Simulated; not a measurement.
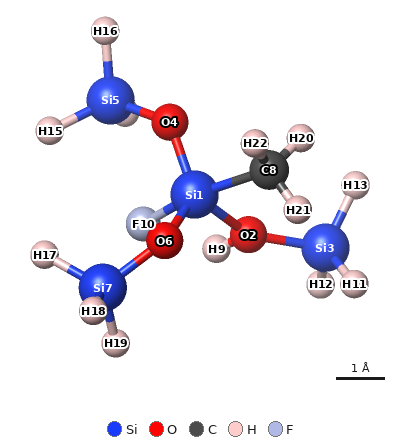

Figure 1. The starting structure (ball-and-stick view, seen at a tilt; atoms are numbered from 1 in the order of the input).

# CH$_{13}$FO$_{3}$Si$_{4}$: geometry relaxation (part 1 of 3)

- system: CH$_{13}$FO$_{3}$Si$_{4}$
- method: RKS PBE0-D4/def2-TZVP

The geometry is a transition state displaced along its imaginary mode. The reaction was set up to form Si1–F10 and O2–H9 and to break Si1–O2 and H9–F10 (atoms counted from 1 in the order of the input); sticks are drawn by distance alone. Figures and captions count atoms from 1; the log counts them from 0 in places.

## The input
```yaml
crystal:
  periodic: [false, false, false]
  atoms:
    - {symbol: Si, position_ang: [-0.156671, 0.176639, 0.348718]}
    - {symbol: O, position_ang: [1.184340, -0.751402, -0.676502]}
    - {symbol: Si, position_ang: [2.768128, -1.354793, -0.616481]}
    - {symbol: O, position_ang: [-0.229913, 1.814487, 0.160816]}
    - {symbol: Si, position_ang: [-0.958267, 2.678250, -1.033813]}
    - {symbol: O, position_ang: [-1.324523, -0.751804, 1.055590]}
    - {symbol: Si, position_ang: [-2.680935, -1.381683, 0.375564]}
    - {symbol: C, position_ang: [1.055211, 0.177051, 1.828291]}
    - {symbol: H, position_ang: [0.697954, -0.805754, -1.458147]}
    - {symbol: F, position_ang: [-0.887331, -0.023352, -1.130638]}
    - {symbol: H, position_ang: [2.804373, -2.376678, 0.443363]}
    - {symbol: H, position_ang: [2.964050, -1.923712, -1.965218]}
    - {symbol: H, position_ang: [3.664281, -0.217094, -0.344097]}
    - {symbol: H, position_ang: [-0.229549, 2.532046, -2.323742]}
    - {symbol: H, position_ang: [-2.386351, 2.325993, -1.215820]}
    - {symbol: H, position_ang: [-0.859473, 4.092636, -0.600173]}
    - {symbol: H, position_ang: [-3.524477, -0.358410, -0.289061]}
    - {symbol: H, position_ang: [-3.436155, -1.974720, 1.503898]}
    - {symbol: H, position_ang: [-2.346606, -2.466453, -0.587203]}
    - {symbol: H, position_ang: [1.985688, 0.732353, 1.653723]}
    - {symbol: H, position_ang: [1.323638, -0.821959, 2.194834]}
    - {symbol: H, position_ang: [0.572487, 0.678558, 2.675901]}
basis:
  gaussian: {orbitals: def2-TZVP}
hamiltonian: {xc: pbe0, dispersion: d4}
relax: {f_tol: 0.005, max_steps: 200}
```

Command:
```bash
dft run in.yaml --threads 5 --pin off --events-out ev --progress --plain --max-ram 66560MiB --backend cuda --devices 0, --max-vram 37GiB
```

## Output
```
Functional definition: PBE0
  name "PBE0"
  cite "Adamo & Barone, J. Chem. Phys. 110, 6158 (1999) doi:10.1063/1.478522"
  cite "Perdew, Burke & Ernzerhof, Phys. Rev. Lett. 77, 3865 (1996) doi:10.1103/PhysRevLett.77.3865"
  parent pbe
  parameter a = 0.25
  parameter kappa = 0.804
  parameter beta = 0.06672455060314922
  exchange = (1 - a)*pbe_x(kappa = kappa, mu = beta*pi^2/3) + a*exact_x
  correlation = pbe_c(beta = beta)
2433 factors; their error is unknown
mean field evaluation 1: about -41590.0688 eV, gradient 9.6e1 eV
mean field evaluation 2: about -41570.8360 eV, gradient 1.4e2 eV
mean field evaluation 4: about -41605.3456 eV, gradient 7.4e0 eV
mean field evaluation 8: about -41605.4278 eV, gradient 4.4e-1 eV
mean field evaluation 16: about -41605.5794 eV, gradient 3.9e-3 eV
mean field -41605.57936742 eV, -1528.9768404779 hartree, gradient 6.7e-5 eV, S^2 0.000000; 0 other end points of the search recorded, 0 dependent functions left out
the calculation of the forces begins
reference -41605.57941892 eV, -1528.9768423707 hartree; 54, 54 occupied and 327, 327 virtual orbitals, 2433 factors
relax step   1: F+E_penalty+E_count = -41606.17029202 eV  Δ(F+E_penalty+E_count) = +0.000e0 eV  max|allowed force component| = 2.537e0 eV/Å  Δτ_max = 0.0000 Å  (32 SCF iters, accepted)
these checks for a lower state are left out or cut short: starts, cluster_reference, orbital_swaps, neighbouring_geometries, increment
2433 factors; their error is unknown
mean field -41605.75475829 eV, -1528.9832859737 hartree, gradient 1.7e-5 eV, S^2 0.000000; 0 other end points of the search recorded, 0 dependent functions left out
the calculation of the forces begins
reference -41605.75480965 eV, -1528.9832878612 hartree; 54, 54 occupied and 327, 327 virtual orbitals, 2433 factors
relax step   2: F+E_penalty+E_count = -41606.34344791 eV  Δ(F+E_penalty+E_count) = -1.732e-1 eV  max|allowed force component| = 1.203e0 eV/Å  Δτ_max = 0.0997 Å  (33 SCF iters, accepted)
[... from here on the SCF iterations and repeated set-up lines of each step are left out, up to the last step ...]
relax step   3: F+E_penalty+E_count = -41606.40593694 eV  Δ(F+E_penalty+E_count) = -6.249e-2 eV  max|allowed force component| = 4.849e-1 eV/Å  Δτ_max = 0.1205 Å  (32 SCF iters, accepted)
relax step   4: F+E_penalty+E_count = -41606.46680429 eV  Δ(F+E_penalty+E_count) = -6.087e-2 eV  max|allowed force component| = 6.282e-1 eV/Å  Δτ_max = 0.1545 Å  (31 SCF iters, accepted)
relax step   5: F+E_penalty+E_count = -41606.58551719 eV  Δ(F+E_penalty+E_count) = -1.187e-1 eV  max|allowed force component| = 1.532e0 eV/Å  Δτ_max = 0.1964 Å  (32 SCF iters, accepted)
relax step   6: F+E_penalty+E_count = -41606.79075417 eV  Δ(F+E_penalty+E_count) = -2.052e-1 eV  max|allowed force component| = 1.452e0 eV/Å  Δτ_max = 0.1960 Å  (30 SCF iters, accepted)
relax step   7: F+E_penalty+E_count = -41607.01745995 eV  Δ(F+E_penalty+E_count) = -2.267e-1 eV  max|allowed force component| = 1.486e0 eV/Å  Δτ_max = 0.2000 Å  (31 SCF iters, accepted)
relax step   8: F+E_penalty+E_count = -41607.23534885 eV  Δ(F+E_penalty+E_count) = -2.179e-1 eV  max|allowed force component| = 1.026e0 eV/Å  Δτ_max = 0.1978 Å  (29 SCF iters, accepted)
relax step   9: F+E_penalty+E_count = -41607.34232238 eV  Δ(F+E_penalty+E_count) = -1.070e-1 eV  max|allowed force component| = 3.417e-1 eV/Å  Δτ_max = 0.1999 Å  (31 SCF iters, accepted)
relax step  10: F+E_penalty+E_count = -41607.30692389 eV  Δ(F+E_penalty+E_count) = +3.540e-2 eV  max|allowed force component| = 1.219e0 eV/Å  Δτ_max = 0.1948 Å  (30 SCF iters, rejected (line search))
relax step  11: F+E_penalty+E_count = -41607.37315400 eV  Δ(F+E_penalty+E_count) = -3.083e-2 eV  max|allowed force component| = 2.255e-1 eV/Å  Δτ_max = 0.0961 Å  (31 SCF iters, accepted)
relax step  12: F+E_penalty+E_count = -41607.39765335 eV  Δ(F+E_penalty+E_count) = -2.450e-2 eV  max|allowed force component| = 1.452e-1 eV/Å  Δτ_max = 0.0981 Å  (30 SCF iters, accepted)
relax step  13: F+E_penalty+E_count = -41607.42173698 eV  Δ(F+E_penalty+E_count) = -2.408e-2 eV  max|allowed force component| = 3.759e-1 eV/Å  Δτ_max = 0.1486 Å  (31 SCF iters, accepted)
relax step  14: F+E_penalty+E_count = -41607.43456062 eV  Δ(F+E_penalty+E_count) = -1.282e-2 eV  max|allowed force component| = 8.382e-1 eV/Å  Δτ_max = 0.1923 Å  (31 SCF iters, accepted)
relax step  15: F+E_penalty+E_count = -41607.47584902 eV  Δ(F+E_penalty+E_count) = -4.129e-2 eV  max|allowed force component| = 3.998e-1 eV/Å  Δτ_max = 0.1999 Å  (31 SCF iters, accepted)
relax step  16: F+E_penalty+E_count = -41607.50720915 eV  Δ(F+E_penalty+E_count) = -3.136e-2 eV  max|allowed force component| = 2.231e-1 eV/Å  Δτ_max = 0.1952 Å  (28 SCF iters, accepted)
relax step  17: F+E_penalty+E_count = -41607.52210624 eV  Δ(F+E_penalty+E_count) = -1.490e-2 eV  max|allowed force component| = 4.013e-1 eV/Å  Δτ_max = 0.1950 Å  (30 SCF iters, accepted)
relax step  18: F+E_penalty+E_count = -41607.53358624 eV  Δ(F+E_penalty+E_count) = -1.148e-2 eV  max|allowed force component| = 2.931e-1 eV/Å  Δτ_max = 0.0899 Å  (31 SCF iters, accepted)
relax step  19: F+E_penalty+E_count = -41607.54513352 eV  Δ(F+E_penalty+E_count) = -1.155e-2 eV  max|allowed force component| = 6.996e-2 eV/Å  Δτ_max = 0.2000 Å  (31 SCF iters, accepted)
relax step  20: F+E_penalty+E_count = -41607.54727022 eV  Δ(F+E_penalty+E_count) = -2.137e-3 eV  max|allowed force component| = 1.124e-1 eV/Å  Δτ_max = 0.0711 Å  (32 SCF iters, accepted)
relax step  21: F+E_penalty+E_count = -41607.54857124 eV  Δ(F+E_penalty+E_count) = -1.301e-3 eV  max|allowed force component| = 3.565e-2 eV/Å  Δτ_max = 0.0330 Å  (32 SCF iters, accepted)
relax step  22: F+E_penalty+E_count = -41607.54946673 eV  Δ(F+E_penalty+E_count) = -8.955e-4 eV  max|allowed force component| = 3.502e-2 eV/Å  Δτ_max = 0.0496 Å  (31 SCF iters, accepted)
relax step  23: F+E_penalty+E_count = -41607.55022945 eV  Δ(F+E_penalty+E_count) = -7.627e-4 eV  max|allowed force component| = 3.816e-2 eV/Å  Δτ_max = 0.0560 Å  (31 SCF iters, accepted)
relax step  24: F+E_penalty+E_count = -41607.55109149 eV  Δ(F+E_penalty+E_count) = -8.620e-4 eV  max|allowed force component| = 6.872e-2 eV/Å  Δτ_max = 0.0822 Å  (31 SCF iters, accepted)
relax step  25: F+E_penalty+E_count = -41607.55173022 eV  Δ(F+E_penalty+E_count) = -6.387e-4 eV  max|allowed force component| = 8.087e-2 eV/Å  Δτ_max = 0.0412 Å  (30 SCF iters, accepted)
relax step  26: F+E_penalty+E_count = -41607.55284313 eV  Δ(F+E_penalty+E_count) = -1.113e-3 eV  max|allowed force component| = 1.093e-1 eV/Å  Δτ_max = 0.1027 Å  (31 SCF iters, accepted)
relax step  27: F+E_penalty+E_count = -41607.55342338 eV  Δ(F+E_penalty+E_count) = -5.802e-4 eV  max|allowed force component| = 8.943e-2 eV/Å  Δτ_max = 0.0295 Å  (32 SCF iters, accepted)
relax step  28: F+E_penalty+E_count = -41607.55431802 eV  Δ(F+E_penalty+E_count) = -8.946e-4 eV  max|allowed force component| = 5.039e-2 eV/Å  Δτ_max = 0.0372 Å  (32 SCF iters, accepted)
relax step  29: F+E_penalty+E_count = -41607.55492747 eV  Δ(F+E_penalty+E_count) = -6.094e-4 eV  max|allowed force component| = 3.292e-2 eV/Å  Δτ_max = 0.0546 Å  (31 SCF iters, accepted)
relax step  30: F+E_penalty+E_count = -41607.55526761 eV  Δ(F+E_penalty+E_count) = -3.401e-4 eV  max|allowed force component| = 3.536e-2 eV/Å  Δτ_max = 0.0461 Å  (31 SCF iters, accepted)
relax step  31: F+E_penalty+E_count = -41607.55550716 eV  Δ(F+E_penalty+E_count) = -2.396e-4 eV  max|allowed force component| = 2.864e-2 eV/Å  Δτ_max = 0.0064 Å  (33 SCF iters, accepted)
relax step  32: F+E_penalty+E_count = -41607.55596826 eV  Δ(F+E_penalty+E_count) = -4.611e-4 eV  max|allowed force component| = 1.388e-2 eV/Å  Δτ_max = 0.0307 Å  (32 SCF iters, accepted)
relax step  33: F+E_penalty+E_count = -41607.55609660 eV  Δ(F+E_penalty+E_count) = -1.283e-4 eV  max|allowed force component| = 2.469e-2 eV/Å  Δτ_max = 0.0177 Å  (32 SCF iters, accepted)
relax step  34: F+E_penalty+E_count = -41607.55623286 eV  Δ(F+E_penalty+E_count) = -1.363e-4 eV  max|allowed force component| = 1.326e-2 eV/Å  Δτ_max = 0.0064 Å  (33 SCF iters, accepted)
relax step  35: F+E_penalty+E_count = -41607.55633752 eV  Δ(F+E_penalty+E_count) = -1.047e-4 eV  max|allowed force component| = 1.417e-2 eV/Å  Δτ_max = 0.0114 Å  (33 SCF iters, accepted)
relax step  36: F+E_penalty+E_count = -41607.55641244 eV  Δ(F+E_penalty+E_count) = -7.492e-5 eV  max|allowed force component| = 1.488e-2 eV/Å  Δτ_max = 0.0123 Å  (33 SCF iters, accepted)
relax step  37: F+E_penalty+E_count = -41607.55654875 eV  Δ(F+E_penalty+E_count) = -1.363e-4 eV  max|allowed force component| = 1.656e-2 eV/Å  Δτ_max = 0.0263 Å  (32 SCF iters, accepted)
relax step  38: F+E_penalty+E_count = -41607.55668499 eV  Δ(F+E_penalty+E_count) = -1.362e-4 eV  max|allowed force component| = 2.001e-2 eV/Å  Δτ_max = 0.0349 Å  (31 SCF iters, accepted)
relax step  39: F+E_penalty+E_count = -41607.55680261 eV  Δ(F+E_penalty+E_count) = -1.176e-4 eV  max|allowed force component| = 2.267e-2 eV/Å  Δτ_max = 0.0200 Å  (32 SCF iters, accepted)
relax step  40: F+E_penalty+E_count = -41607.55695192 eV  Δ(F+E_penalty+E_count) = -1.493e-4 eV  max|allowed force component| = 2.902e-2 eV/Å  Δτ_max = 0.0293 Å  (32 SCF iters, accepted)
relax step  41: F+E_penalty+E_count = -41607.55705850 eV  Δ(F+E_penalty+E_count) = -1.066e-4 eV  max|allowed force component| = 2.668e-2 eV/Å  Δτ_max = 0.0146 Å  (32 SCF iters, accepted)
relax step  42: F+E_penalty+E_count = -41607.55716058 eV  Δ(F+E_penalty+E_count) = -1.021e-4 eV  max|allowed force component| = 1.915e-2 eV/Å  Δτ_max = 0.0178 Å  (32 SCF iters, accepted)
relax step  43: F+E_penalty+E_count = -41607.55722141 eV  Δ(F+E_penalty+E_count) = -6.083e-5 eV  max|allowed force component| = 1.389e-2 eV/Å  Δτ_max = 0.0222 Å  (32 SCF iters, accepted)
relax step  44: F+E_penalty+E_count = -41607.55727541 eV  Δ(F+E_penalty+E_count) = -5.400e-5 eV  max|allowed force component| = 9.340e-3 eV/Å  Δτ_max = 0.0094 Å  (32 SCF iters, accepted)
relax step  45: F+E_penalty+E_count = -41607.55732329 eV  Δ(F+E_penalty+E_count) = -4.788e-5 eV  max|allowed force component| = 7.236e-3 eV/Å  Δτ_max = 0.0122 Å  (32 SCF iters, accepted)
relax step  46: F+E_penalty+E_count = -41607.55735380 eV  Δ(F+E_penalty+E_count) = -3.051e-5 eV  max|allowed force component| = 9.547e-3 eV/Å  Δτ_max = 0.0102 Å  (32 SCF iters, accepted)
relax step  47: F+E_penalty+E_count = -41607.55739308 eV  Δ(F+E_penalty+E_count) = -3.928e-5 eV  max|allowed force component| = 1.540e-2 eV/Å  Δτ_max = 0.0116 Å  (32 SCF iters, accepted)
relax step  48: F+E_penalty+E_count = -41607.55743996 eV  Δ(F+E_penalty+E_count) = -4.688e-5 eV  max|allowed force component| = 1.406e-2 eV/Å  Δτ_max = 0.0162 Å  (31 SCF iters, accepted)
relax step  49: F+E_penalty+E_count = -41607.55746917 eV  Δ(F+E_penalty+E_count) = -2.921e-5 eV  max|allowed force component| = 7.776e-3 eV/Å  Δτ_max = 0.0184 Å  (33 SCF iters, accepted)
relax step  50: F+E_penalty+E_count = -41607.55749134 eV  Δ(F+E_penalty+E_count) = -2.218e-5 eV  max|allowed force component| = 5.692e-3 eV/Å  Δτ_max = 0.0121 Å  (33 SCF iters, accepted)
relax step  51: F+E_penalty+E_count = -41607.55751142 eV  Δ(F+E_penalty+E_count) = -2.008e-5 eV  max|allowed force component| = 8.356e-3 eV/Å  Δτ_max = 0.0120 Å  (33 SCF iters, accepted)
relax step  52: F+E_penalty+E_count = -41607.55753265 eV  Δ(F+E_penalty+E_count) = -2.123e-5 eV  max|allowed force component| = 1.136e-2 eV/Å  Δτ_max = 0.0211 Å  (32 SCF iters, accepted)
relax step  53: F+E_penalty+E_count = -41607.55755256 eV  Δ(F+E_penalty+E_count) = -1.990e-5 eV  max|allowed force component| = 9.533e-3 eV/Å  Δτ_max = 0.0220 Å  (32 SCF iters, accepted)
relax step  54: F+E_penalty+E_count = -41607.55757768 eV  Δ(F+E_penalty+E_count) = -2.512e-5 eV  max|allowed force component| = 7.624e-3 eV/Å  Δτ_max = 0.0230 Å  (31 SCF iters, accepted)
relax step  55: F+E_penalty+E_count = -41607.55760153 eV  Δ(F+E_penalty+E_count) = -2.386e-5 eV  max|allowed force component| = 1.319e-2 eV/Å  Δτ_max = 0.0505 Å  (31 SCF iters, accepted)
relax step  56: F+E_penalty+E_count = -41607.55762512 eV  Δ(F+E_penalty+E_count) = -2.359e-5 eV  max|allowed force component| = 1.243e-2 eV/Å  Δτ_max = 0.0031 Å  (25 SCF iters, accepted)
relax step  57: F+E_penalty+E_count = -41607.55765038 eV  Δ(F+E_penalty+E_count) = -2.525e-5 eV  max|allowed force component| = 7.782e-3 eV/Å  Δτ_max = 0.0071 Å  (25 SCF iters, accepted)
relax step  58: F+E_penalty+E_count = -41607.55769728 eV  Δ(F+E_penalty+E_count) = -4.690e-5 eV  max|allowed force component| = 7.681e-3 eV/Å  Δτ_max = 0.0389 Å  (32 SCF iters, accepted)
relax step  59: F+E_penalty+E_count = -41607.55774209 eV  Δ(F+E_penalty+E_count) = -4.481e-5 eV  max|allowed force component| = 3.655e-2 eV/Å  Δτ_max = 0.1019 Å  (31 SCF iters, accepted)
relax step  60: F+E_penalty+E_count = -41607.55778400 eV  Δ(F+E_penalty+E_count) = -4.192e-5 eV  max|allowed force component| = 2.642e-2 eV/Å  Δτ_max = 0.0094 Å  (25 SCF iters, accepted)
relax step  61: F+E_penalty+E_count = -41607.55784188 eV  Δ(F+E_penalty+E_count) = -5.788e-5 eV  max|allowed force component| = 1.557e-2 eV/Å  Δτ_max = 0.0154 Å  (33 SCF iters, accepted)
relax step  62: F+E_penalty+E_count = -41607.55799218 eV  Δ(F+E_penalty+E_count) = -1.503e-4 eV  max|allowed force component| = 2.085e-2 eV/Å  Δτ_max = 0.0958 Å  (31 SCF iters, accepted)
relax step  63: F+E_penalty+E_count = -41607.55788622 eV  Δ(F+E_penalty+E_count) = +1.060e-4 eV  max|allowed force component| = 5.323e-2 eV/Å  Δτ_max = 0.1320 Å  (31 SCF iters, rejected (line search))
relax step  64: F+E_penalty+E_count = -41607.55808210 eV  Δ(F+E_penalty+E_count) = -8.992e-5 eV  max|allowed force component| = 2.543e-2 eV/Å  Δτ_max = 0.0644 Å  (31 SCF iters, accepted)
relax step  65: F+E_penalty+E_count = -41607.55813501 eV  Δ(F+E_penalty+E_count) = -5.291e-5 eV  max|allowed force component| = 2.986e-2 eV/Å  Δτ_max = 0.0454 Å  (32 SCF iters, accepted)
relax step  66: F+E_penalty+E_count = -41607.55820160 eV  Δ(F+E_penalty+E_count) = -6.659e-5 eV  max|allowed force component| = 2.825e-2 eV/Å  Δτ_max = 0.0425 Å  (31 SCF iters, accepted)
relax step  67: F+E_penalty+E_count = -41607.55831128 eV  Δ(F+E_penalty+E_count) = -1.097e-4 eV  max|allowed force component| = 3.632e-2 eV/Å  Δτ_max = 0.0892 Å  (31 SCF iters, accepted)
relax step  68: F+E_penalty+E_count = -41607.55840226 eV  Δ(F+E_penalty+E_count) = -9.098e-5 eV  max|allowed force component| = 4.317e-2 eV/Å  Δτ_max = 0.0158 Å  (33 SCF iters, accepted)
relax step  69: F+E_penalty+E_count = -41607.55863198 eV  Δ(F+E_penalty+E_count) = -2.297e-4 eV  max|allowed force component| = 7.350e-2 eV/Å  Δτ_max = 0.0596 Å  (30 SCF iters, accepted)
```

Timing: the PBE0-D4/def2-TZVP run behind this (22 atoms in its input) took 6.7 min of wall time on one NVIDIA H100 GPU, with 5 threads of AMD EPYC 7R13. The host and GPU were shared, so the time is rough. The program was a development build.
